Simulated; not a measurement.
## Single-point calculation, with input and output: Ga₂AsP

Ga₂AsP (8 atoms in the cell), computed with DFT, PBE, plane waves, PAW, no spin polarisation.

The structure derives from a Materials Project entry. Figures and captions count atoms from 1; the log counts them from 0 in places.

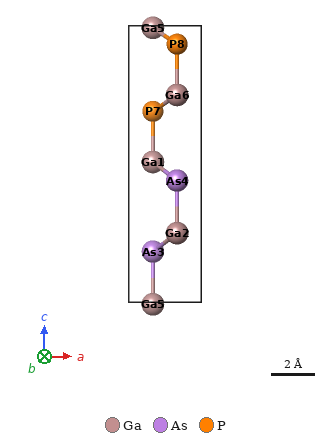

*The input geometry (ball-and-stick view of the cell of the calculation, along the b axis; atoms are numbered from 1 in the order of the input).*

Input
```yaml
crystal:
  lattice:
    - [3.9645737863, 0.0, 0.0]
    - [-1.9822868931, 3.4334216141, 0.0]
    - [0.0, 0.0, 13.0754373219]
  atoms:
    - { symbol: Ga, position: [0.3333333333, 0.6666666667, 0.5074150767] }
    - { symbol: Ga, position: [0.6666666667, 0.3333333333, 0.2500804431] }
    - { symbol: As, position: [0.3333333333, 0.6666666667, 0.1832936976] }
    - { symbol: As, position: [0.6666666667, 0.3333333333, 0.4402377607] }
    - { symbol: Ga, position: [0.3333333333, 0.6666666667, 0.9926438174] }
    - { symbol: Ga, position: [0.6666666667, 0.3333333333, 0.7499969858] }
    - { symbol: P, position: [0.3333333333, 0.6666666667, 0.6906325914] }
    - { symbol: P, position: [0.6666666667, 0.3333333333, 0.9336996273] }
kpoints:
  mp_grid: { grid: [12, 12, 4] }
hamiltonian:
  xc: pbe
scf:
  occupations: { method: gaussian, width: 0.1 }
output:
  forces: true
  eigenvalues: true
  stress: true
accuracy: high
```

Command:
```bash
dft run input.yaml --threads 2 --pin off --max-ram 5120MiB --backend cpu --events-out ev --progress --plain --runs-dir out
```

What the program printed
```
Engine: dft, aarch64-unknown-linux-gnu
Pseudopotentials: kind: paw
Pseudopotential: Ga, paw, valence charge 13, recommended cutoff 420 eV (normal), Ga.paw
Pseudopotential: As, paw, valence charge 15, recommended cutoff 420 eV (normal), As.paw
Pseudopotential: P, paw, valence charge 5, recommended cutoff 420 eV (normal), P.paw
Functional definition: PBE
  parameter kappa = 0.804
  parameter beta = 0.06672455060314922
  exchange = pbe_x(kappa = kappa, mu = beta*pi^2/3)
  correlation = pbe_c(beta = beta)
Crystal: 8 atoms, lattice volume = 177.984 Å³
Basis set: ecut = 420 eV, 3523 PW (Γ), exchange–correlation on 64×64×200 points (8 copies of the dense FFT grid, shifted against one another)
Bands: 56, of which v1, the nominal top of the filled ones, is band 46 counted from 1 (45 counted from 0)
Symmetry: 6 space group operations
Space group: P3m1 (ITA 156), of the structure as read, at distance tolerance 5.6e-5 Å
k-points: 69 of 576 (time reversal used)
Non-local potential: Ga, projectors of the file, l = 0: 2, l = 1: 2, l = 2: 3, l = 3: 1
Non-local potential: As, projectors of the file, l = 0: 2, l = 1: 2, l = 2: 3, l = 3: 1
Non-local potential: P, projectors of the file, l = 0: 2, l = 1: 2, l = 2: 2
PAW form: soft (Blöchl's): semilocal exchange-correlation on the pseudo side does not see the compensation charge
PAW one-centre angular grid: Ga, 590 points (default); XC on 64 Gauss nodes
PAW one-centre angular grid: As, 590 points (default); XC on 64 Gauss nodes
PAW one-centre angular grid: P, 110 points (default); XC on 64 Gauss nodes
Initial density: superposition of atomic densities (neutral atoms: chi_scale 0, normalization atom), corrected by the library's trained network
Initial wavefunctions: pseudopotential atomic-orbital guess
Functional: x = pbe(κ = 0.804, μ = 0.2195149727645171), c = pbe(β = 0.06672455060314922)
SCF iter   1: F=—  HF=-26358.678494 eV  |F-HF|=—  |Δ(HF+E_count)|=         —  Δρ=1.57e-3  dr2=1.01e-2  ethr=1.77e-3  ⟨swp⟩=6.9  Hψ=15621  notcnv=0
preconditioner: auto → Resta (q_TF=auto, 2.444 Å⁻¹)  ε∞=3.8  [insulator: Δε(μ)=0.729 eV  Ē_g=14.116 eV  σ=0.100 eV  W_gap=1.00  n_scr=52 (ndim 8)  ℏωp=23.6 eV  f_vac=0.054  D(μ)=0.00/eV (n_scr^D=0)  ε∞_Penn≈3.8]
SCF iter   2: F=—  HF=-26358.671756 eV  |F-HF|=—  |Δ(HF+E_count)|=   6.74e-3  Δρ=1.00e-3  dr2=1.83e-3  ethr=1.10e-5  ⟨swp⟩=2.2  Hψ=7012  notcnv=0
SCF iter   3: F=—  HF=-26358.671336 eV  |F-HF|=—  |Δ(HF+E_count)|=   4.19e-4  Δρ=4.21e-4  dr2=5.27e-4  ethr=1.98e-6  ⟨swp⟩=2.0  Hψ=6025  notcnv=0
automatic band count: iteration 3 solves 55 bands in place of 56: the levels show a gap, and the empty bands left out lie too high to hold charge; the band table lists the bands solved (type scf.n_extra_bands for more)
SCF iter   4: F=—  HF=-26358.671423 eV  |F-HF|=—  |Δ(HF+E_count)|=   8.64e-5  Δρ=1.86e-4  dr2=1.30e-4  ethr=5.73e-7  ⟨swp⟩=2.0  Hψ=4467  notcnv=0
SCF iter   5: F=—  HF=-26358.671471 eV  |F-HF|=—  |Δ(HF+E_count)|=   4.80e-5  Δρ=7.85e-5  dr2=1.26e-5  ethr=1.41e-7  ⟨swp⟩=2.0  Hψ=4660  notcnv=0
SCF iter   6: F=—  HF=-26358.671497 eV  |F-HF|=—  |Δ(HF+E_count)|=   2.63e-5  Δρ=2.14e-5  dr2=1.38e-6  ethr=1.37e-8  ⟨swp⟩=2.0  Hψ=6053  notcnv=0
SCF iter   7: F=—  HF=-26358.671498 eV  |F-HF|=—  |Δ(HF+E_count)|=   1.42e-6  Δρ=9.59e-6  dr2=1.56e-7  ethr=1.50e-9  ⟨swp⟩=2.1  Hψ=6400  notcnv=0
iter 8 met the thresholds in force, and the SCF goes on for the forces or the stress (scf.convergence.dr2_threshold)
SCF iter   8: F=-26358.671498 eV  HF=-26358.671498 eV  |F-HF|=3.48e-8  |Δ(HF+E_count)|=   6.51e-8  Δρ=2.96e-6  dr2=1.72e-8  ethr=1.09e-10  ⟨swp⟩=10.1  Hψ=17144  notcnv=0
SCF iter   9: F=—  HF=-26358.671498 eV  |F-HF|=—  |Δ(HF+E_count)|=   4.11e-8  Δρ=1.49e-6  dr2=4.03e-9  ethr=1.87e-11  ⟨swp⟩=2.0  Hψ=6385  notcnv=0
SCF iter  10: F=—  HF=-26358.671498 eV  |F-HF|=—  |Δ(HF+E_count)|=   4.71e-9  Δρ=4.80e-7  dr2=7.74e-10  ethr=4.38e-12  ⟨swp⟩=2.0  Hψ=6730  notcnv=0
SCF iter  11: F=-26358.671498 eV  HF=-26358.671498 eV  |F-HF|=1.60e-10  |Δ(HF+E_count)|=   1.32e-9  Δρ=1.76e-7  dr2=7.21e-11  ethr=1.00e-12  ⟨swp⟩=3.2  Hψ=15756  notcnv=0
SCF 1 converged in 11 iterations: F = -26358.671498 eV  dr2 = 7.21e-11
  greatest PAW one-centre occupation: 0.999 electrons in one spin orbital (limit 2), on the As atom at site 2 (counted from 0), in its partial waves of l = 2
```

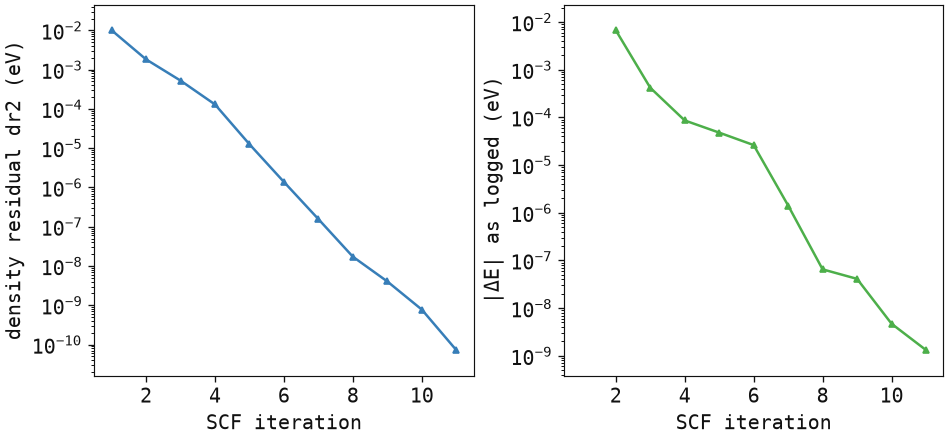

*Convergence of the self-consistent field: density residual dr2 and size of the energy change against the SCF iteration.*

The residual falls at every step.

```
SCF converged after 11 iterations
Free energy (F): -26358.671498 eV
Harris-Foulkes:  -26358.671498 eV  (|F-HF|=1.60e-10)
Internal energy: -26358.671498 eV  (E = F + TS)
E sigma→0 (E₀):  -26358.671498 eV
Fermi energy:    7.747891 eV
--- Per-component energies (eV) ---
  E_band       = -783.213475
  E_kinetic    = 806.992610
  E_local      = -13759.910154  (includes V_loc(G=0)·N_el)
  E_nonlocal   = 426.281324
  E_hartree    = 6726.299881
  E_xc         = -556.102773
  E_vxc        = -509.882709  (∫ρ·V_xc dr)
  E_paw        = -12766.424910  (= ΣΔE_a)
  E_vpaw       = -1199.293980  (= ΣTr[D̂ρ^β])
  E_aug_tail   = -0.000418  (compensation charges beyond the density's cutoff)
  E_ewald      = -7235.807057
  E_smearing   = -0.000000  (= −TS)
  E_closure    = 0.000000  (closes the sum)
  Σ components = -26358.671498   (vs F -26358.671498, Δ=0.00e0)
--- Forces (eV/Å), atoms counted from 1 ---
  atom   1  Ga     0.00000000    -0.00000000     0.00330499
  atom   2  Ga    -0.00000000     0.00000000     0.00223056
  atom   3  As     0.00000000    -0.00000000    -0.00170429
  atom   4  As    -0.00000000     0.00000000    -0.00245009
  atom   5  Ga     0.00000000    -0.00000000     0.00170431
  atom   6  Ga    -0.00000000     0.00000000     0.00148347
  atom   7  P      0.00000000    -0.00000000    -0.00243929
  atom   8  P     -0.00000000     0.00000000    -0.00212796
  max |Σ_I F_I| component: 1.71e-6 eV/Å
--- Stress (GPa, compression-positive) ---
       -0.014833       0.000000      -0.000000
        0.000000      -0.014833      -0.000000
       -0.000000      -0.000000      -0.028628
  P = ⅓ Tr σ = -0.0194 GPa (-0.194 kbar)
--- Band table (eV; the first three rows and the last of 69) ---
  k-point 0: bands = ["-27.7249", "-27.7201", "-27.7201", "-27.7099", "-27.7099", "-27.7067", "-27.7008", "-27.7008", "-27.6899", "-27.6899", "-7.5751", "-7.5324", "-7.5187", "-7.5187", "-7.4920", "-7.4920", "-7.4539", "-7.4539", "-7.4222", "-7.4222", "-7.4156", "-7.3763", "-7.3646", "-7.3646", "-7.3423", "-7.3423", "-7.2980", "-7.2980", "-7.2712", "-7.2712", "-5.1835", "-4.5082", "-4.4690", "-3.3617", "0.7308", "3.1907", "3.1994", "5.9194", "5.9194", "6.4717", "6.4717", "6.7509", "6.7509", "7.0676", "7.3874", "7.3874", "8.0998", "8.1285", "8.9291", "9.0213", "10.7660", "10.7660", "11.2250", "11.5527", "11.5527"]
  k-point 1: bands = ["-27.7249", "-27.7201", "-27.7201", "-27.7099", "-27.7099", "-27.7067", "-27.7008", "-27.7008", "-27.6899", "-27.6899", "-7.5750", "-7.5326", "-7.5187", "-7.5187", "-7.4920", "-7.4920", "-7.4539", "-7.4539", "-7.4222", "-7.4222", "-7.4153", "-7.3765", "-7.3646", "-7.3646", "-7.3423", "-7.3423", "-7.2980", "-7.2980", "-7.2712", "-7.2712", "-5.1415", "-4.7704", "-4.1624", "-3.4671", "0.9325", "2.2660", "4.2178", "5.9320", "5.9320", "6.3701", "6.3996", "6.3996", "6.8463", "6.8463", "7.3489", "7.3489", "8.1475", "8.6432", "8.7515", "9.2609", "10.8059", "10.8059", "11.1684", "11.3344", "11.3344"]
  k-point 2: bands = ["-27.7249", "-27.7201", "-27.7201", "-27.7099", "-27.7099", "-27.7067", "-27.7008", "-27.7008", "-27.6899", "-27.6899", "-7.5749", "-7.5328", "-7.5187", "-7.5187", "-7.4920", "-7.4920", "-7.4539", "-7.4539", "-7.4222", "-7.4222", "-7.4150", "-7.3768", "-7.3646", "-7.3646", "-7.3423", "-7.3423", "-7.2980", "-7.2980", "-7.2712", "-7.2712", "-5.0571", "-4.9365", "-3.9260", "-3.6400", "1.4197", "1.5452", "5.1841", "5.4161", "5.9462", "5.9462", "6.3446", "6.3446", "6.9337", "6.9337", "7.2997", "7.2997", "8.1843", "8.5759", "9.1561", "9.3734", "10.8616", "10.8616", "11.1972", "11.1997", "11.1997"]
  k-point 68: bands = ["-27.7240", "-27.7203", "-27.7200", "-27.7092", "-27.7092", "-27.7057", "-27.7011", "-27.7008", "-27.6892", "-27.6892", "-7.5988", "-7.5609", "-7.5402", "-7.5012", "-7.4747", "-7.4709", "-7.4549", "-7.4517", "-7.4461", "-7.4298", "-7.4248", "-7.4205", "-7.3467", "-7.3323", "-7.3283", "-7.3193", "-7.3026", "-7.2997", "-7.2767", "-7.2756", "-2.9464", "-2.9236", "-2.6681", "-2.6421", "0.8083", "0.8558", "1.0008", "1.0420", "2.9226", "3.1541", "4.1280", "4.2859", "4.7843", "4.8104", "4.9994", "5.0204", "10.2817", "10.3536", "10.4612", "10.5199", "10.6605", "10.7261", "12.8920", "12.9727", "13.5602"]
```

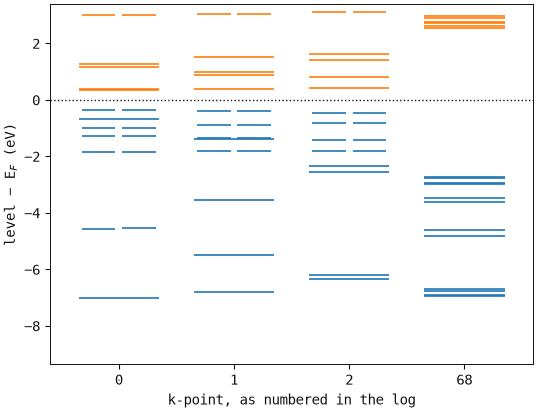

*Kohn–Sham levels near the Fermi level (dotted) at the few k-points that the log prints; levels within 0.02 eV of each other stand side by side.*

Among these points the highest filled and lowest empty levels are 0.71 eV apart, which is the gap on the mesh.

Key numbers

| quantity | value |
| --- | --- |
| outcome | converged |
| space group (tolerance 0.01 Å) | P3m1 (156) |
| electrons treated | 92 |
| free energy | −26358.6715 eV |
| Fermi energy | 7.748 eV |
| gap on the k-point mesh | 0.71 eV |
| pressure | −0.02 GPa |
| largest force (length of the vector) | 0.003 eV/Å |
| hardware | 2 threads of Arm Neoverse V2, 24 GiB of memory available, shared host |
| wall time | 33 s (CPU time 65 s) |
| peak memory | 0.77 GiB |

Remarks

Settings chosen away from the usual ones: accuracy set to high; basis.ecutwfc removed.
